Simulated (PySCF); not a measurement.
# Run report: PO2 (charge +1), excited-state calculation

PO2, charge +1, SMILES O=[P+]=O, computed with TDA (PBE)/def2-SVPD, RKS, SS(V)PE solvent water (PySCF 2.14.0).

The geometry comes from this level: GFN2-xTB.

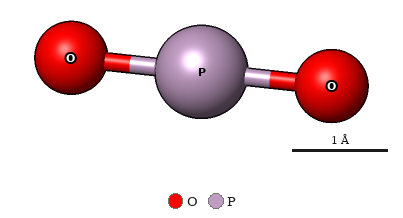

The structure (ball-and-stick view, seen at a tilt).

## Input file (calc.py)
```python
from pyscf import gto, dft, tdscf, solvent

molecule = gto.Mole()
molecule.atom = 'start.xyz'
molecule.basis = 'def2-svpd'
molecule.spin = 0
molecule.max_memory = 1860
molecule.verbose = 4
molecule.charge = 1
molecule.build()

mf = dft.RKS(molecule, xc='pbe')
mf = mf.density_fit()
mf = mf.PCM()
mf.with_solvent.method = 'SS(V)PE'
mf.with_solvent.eps = 78.3553  # water
mf.kernel()

etot = mf.e_tot
print('E = %.10f Eh' % etot)

td = tdscf.TDA(mf)
td.nstates = 5
td.kernel()
td.analyze()
roots = td.e * 27.211386
osc = td.oscillator_strength()
print('state   eV      nm      f')
for i, (w, f) in enumerate(zip(roots, osc), 1):
    print('%3d %9.4f %8.1f %9.5f' % (i, w, 1239.842 / w, f))
```

## File start.xyz
```
3
O2P
O      0.792290     1.025900     0.548180
P      0.000230    -0.000210     0.000340
O     -0.792520    -1.025690    -0.548520
```

Launch command:
```bash
OMP_NUM_THREADS=1 python calc.py
```

## Output
```
PySCF version 2.14.0

[INPUT] num. atoms = 3
[INPUT] num. electrons = 30
[INPUT] charge = 1
[INPUT] spin (= nelec alpha-beta = 2S) = 0
[INPUT] symmetry False subgroup None
[INPUT] Mole.unit = angstrom
[INPUT] Symbol           X                Y                Z      unit          X                Y                Z       unit  Magmom
[INPUT]  1 O      0.792290000000   1.025900000000   0.548180000000 AA    1.497211111232   1.938670031191   1.035910066964 Bohr   0.0
[INPUT]  2 P      0.000230000000  -0.000210000000   0.000340000000 AA    0.000434637009  -0.000396842486   0.000642506882 Bohr   0.0
[INPUT]  3 O     -0.792520000000  -1.025690000000  -0.548520000000 AA   -1.497645748240  -1.938273188705  -1.036552573846 Bohr   0.0

nuclear repulsion = 102.269077003964
number of shells = 28
number of NR pGTOs = 108
number of NR cGTOs = 70
basis = def2-svpd
ecp = {}

******** <class 'pyscf.solvent._attach_solvent.PCMDFRKS'> ********
method = PCMDFRKS
initial guess = minao
damping factor = 0
level_shift factor = 0
DIIS = <class 'pyscf.scf.diis.CDIIS'>
diis_start_cycle = 1
diis_space = 8
diis_damp = 0
SCF conv_tol = 1e-09
SCF conv_tol_grad = None
SCF max_cycles = 50
direct_scf = False
XC library pyscf.dft.libxc version 7.0.0
    S. Lehtola, C. Steigemann, M. J.T. Oliveira, and M. A.L. Marques.,  SoftwareX 7, 1–5 (2018)
XC functionals = pbe
    J. P. Perdew, K. Burke, and M. Ernzerhof.,  Phys. Rev. Lett. 77, 3865 (1996)
    J. P. Perdew, K. Burke, and M. Ernzerhof.,  Phys. Rev. Lett. 78, 1396 (1997)
    J. P. Perdew, K. Burke, and M. Ernzerhof.,  Phys. Rev. Lett. 77, 3865 (1996)
    J. P. Perdew, K. Burke, and M. Ernzerhof.,  Phys. Rev. Lett. 78, 1396 (1997)
radial grids:
    Treutler-Ahlrichs [JCP 102, 346 (1995); DOI:10.1063/1.469408] (M4) radial grids

becke partition: Becke, JCP 88, 2547 (1988); DOI:10.1063/1.454033
pruning grids: <function nwchem_prune>
grids dens level: 3
symmetrized grids: False
atomic radii adjust function: <function treutler_atomic_radii_adjust>
small_rho_cutoff = 0
******** <class 'pyscf.solvent.pcm.PCM'> (In testing) ********

WARN: PCM is an experimental feature. It is still in testing.
Features and APIs may be changed in the future.

lebedev_order = 29 (302 grids per sphere)
eps = 78.3553
frozen = False
Set gradient conv threshold to 3.16228e-05
Initial guess from minao.
tot grids = 47344
PCM E_diel = -0.000185299137835199
Solvent Energy = -0.000185299137835199
init E= -491.893025471683
  HOMO = -0.444866337595392  LUMO = -0.208787983634338  gap/eV = 6.42402
PCM E_diel = -0.161325866547644
Solvent Energy = -0.161325866547644
cycle= 1 E= -490.735054937084  delta_E= 1.16  |g|= 1.07  |ddm|= 2.43
  HOMO = -0.32055274610309  LUMO = -0.225710051344477  gap/eV = 2.58080
PCM E_diel = -0.129328179984245
Solvent Energy = -0.129328179984245
cycle= 2 E= -489.202003432379  delta_E= 1.53  |g|= 2.81  |ddm|= 4.17
  HOMO = -0.451806690149076  LUMO = -0.271824232097443  gap/eV = 4.89757
PCM E_diel = -0.122529227860772
Solvent Energy = -0.122529227860772
cycle= 3 E= -490.989080573886  delta_E= -1.79  |g|= 0.0431  |ddm|= 3.17
  HOMO = -0.446465109457405  LUMO = -0.273621498682504  gap/eV = 4.70331
PCM E_diel = -0.120268272624783
Solvent Energy = -0.120268272624783
cycle= 4 E= -490.989539913492  delta_E= -0.000459  |g|= 0.0268  |ddm|= 0.0794
  HOMO = -0.448018974181328  LUMO = -0.274266759714112  gap/eV = 4.72804
PCM E_diel = -0.120790579388613
Solvent Energy = -0.120790579388613
cycle= 5 E= -490.989674100024  delta_E= -0.000134  |g|= 0.00891  |ddm|= 0.0171
  HOMO = -0.448000875753371  LUMO = -0.274178357438354  gap/eV = 4.72995
PCM E_diel = -0.120831912655686
Solvent Energy = -0.120831912655686
cycle= 6 E= -490.989686676013  delta_E= -1.26e-05  |g|= 0.00438  |ddm|= 0.00678
  HOMO = -0.447950493252895  LUMO = -0.27400195569735  gap/eV = 4.73338
PCM E_diel = -0.120908385437568
Solvent Energy = -0.120908385437568
cycle= 7 E= -490.989690663973  delta_E= -3.99e-06  |g|= 0.000721  |ddm|= 0.00461
  HOMO = -0.448009081732794  LUMO = -0.274043758134087  gap/eV = 4.73384
PCM E_diel = -0.120917611150834
Solvent Energy = -0.120917611150834
cycle= 8 E= -490.989690758147  delta_E= -9.42e-08  |g|= 0.000142  |ddm|= 0.000363
  HOMO = -0.448006179689199  LUMO = -0.274036638389331  gap/eV = 4.73395
PCM E_diel = -0.120921108790046
Solvent Energy = -0.120921108790046
cycle= 9 E= -490.989690762333  delta_E= -4.19e-09  |g|= 1.58e-05  |ddm|= 0.000148
  HOMO = -0.448006321634534  LUMO = -0.274036104672758  gap/eV = 4.73397
PCM E_diel = -0.120921513469633
Solvent Energy = -0.120921513469633
cycle= 10 E= -490.989690762385  delta_E= -5.22e-11  |g|= 1.58e-07  |ddm|= 1.8e-05
  HOMO = -0.448006396818577  LUMO = -0.274036180853704  gap/eV = 4.73397
```

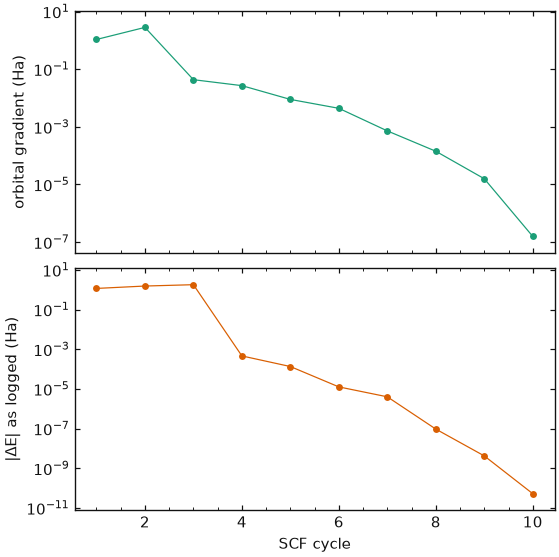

Convergence of the self-consistent field: orbital gradient and size of the energy change against the SCF cycle. The residual comes down, with one marked jump up, by a factor of about 2.5, at step 2.

```
PCM E_diel = -0.120921512828472
Solvent Energy = -0.120921512828472
Extra cycle  E= -490.989690762384  delta_E= 1.82e-12  |g|= 1.54e-07  |ddm|= 5.15e-07
converged SCF energy = -490.989690762384
E = -490.9896907624 Eh

******** <class 'pyscf.solvent._attach_solvent.PCMTDA'> for <class 'pyscf.solvent._attach_solvent.PCMDFRKS'> ********
nstates = 5 singlet
deg_eia_thresh = 1.000e-03
wfnsym = None
conv_tol = 1e-05
eigh lindep = 1e-12
eigh level_shift = 0
eigh max_cycle = 100

Solvent model for TDDFT:
******** <class 'pyscf.solvent.pcm.PCM'> (In testing) ********

WARN: PCM is an experimental feature. It is still in testing.
Features and APIs may be changed in the future.

lebedev_order = 29 (302 grids per sphere)
eps = 1.78
frozen = False
TDDFT non-equilibrium solvation with eps=1.78
Excitation energies (eV)
[4.90962624 4.91039251 6.94115511 6.94227525 7.17837759]

** Singlet excitation energies and oscillator strengths **
      15 -> 16       -0.70695
      14 -> 16        0.70695
      13 -> 16        0.70173
      12 -> 16       -0.70173
      11 -> 16        0.61772
      14 -> 17       -0.24272
      15 -> 18       -0.24270

** Transition electric dipole moments (AU) **
state          X           Y           Z        Dip. S.      Osc.
  1        -0.0005      0.0001     -0.0002      0.0000      0.0000
  2        -0.0001      0.0001      0.0005      0.0000      0.0000
  3         0.4652     -0.4176      0.1092      0.4027      0.0685
  4         0.2423      0.1197     -0.5743      0.4028      0.0685
  5         0.2336      0.3025      0.1614      0.1721      0.0303

** Transition velocity dipole moments (imaginary part, AU) **
state          X           Y           Z        Dip. S.      Osc.
  1         0.0001      0.0001      0.0000      0.0000      0.0000
  2        -0.0001     -0.0001     -0.0000      0.0000      0.0000
  3         0.0483     -0.0434      0.0113      0.0043      0.0114
  4         0.0252      0.0124     -0.0596      0.0043      0.0113
  5         0.0394      0.0510      0.0272      0.0049      0.0124

** Transition magnetic dipole moments (imaginary part, AU) **
state          X           Y           Z
  1        -0.0952     -0.0397      0.2121
  2         0.1702     -0.1566      0.0471
  3        -0.0003     -0.0002      0.0003
  4         0.0002     -0.0005     -0.0000
  5         0.0020     -0.0006     -0.0017
state   eV      nm      f
  1    4.9096    252.5   0.00000
  2    4.9104    252.5   0.00000
  3    6.9412    178.6   0.06848
  4    6.9423    178.6   0.06851
  5    7.1784    172.7   0.03027
```

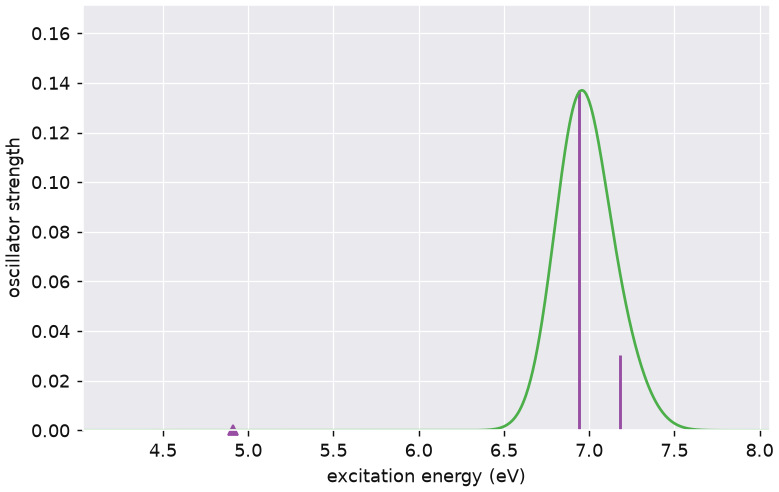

Computed excitations as sticks (degenerate states added up, dark ones marked on the axis), with a Gaussian envelope of 0.35 eV full width at half maximum, scaled to the tallest. Of the 5 states the lowest lies at 4.91 eV (f = 0.000); the strongest line is at 6.94 eV, or 179 nm (f = 0.137, summed over 2 states that lie within 0.004 eV).

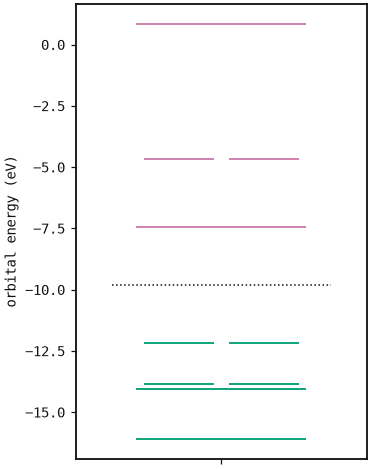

Orbital energies near the frontier; the dotted line parts filled from empty levels, and levels within 0.02 eV of each other stand side by side. Highest filled −12.19 eV, lowest empty −7.46 eV, 4.73 eV apart.

## Summary

| quantity | value |
| --- | --- |
| outcome | converged |
| total energy | −490.989691 hartree |
| solvation energy | −0.120922 hartree |
| basis functions | 70 |
| HOMO | −12.19 eV |
| LUMO | −7.46 eV |
| lowest excitation | 4.91 eV |
| hardware | 1 thread of Intel Xeon (Granite Rapids), 192 GiB of memory available, shared host |
| wall time | 11 s |
| peak memory | 0.34 GiB |
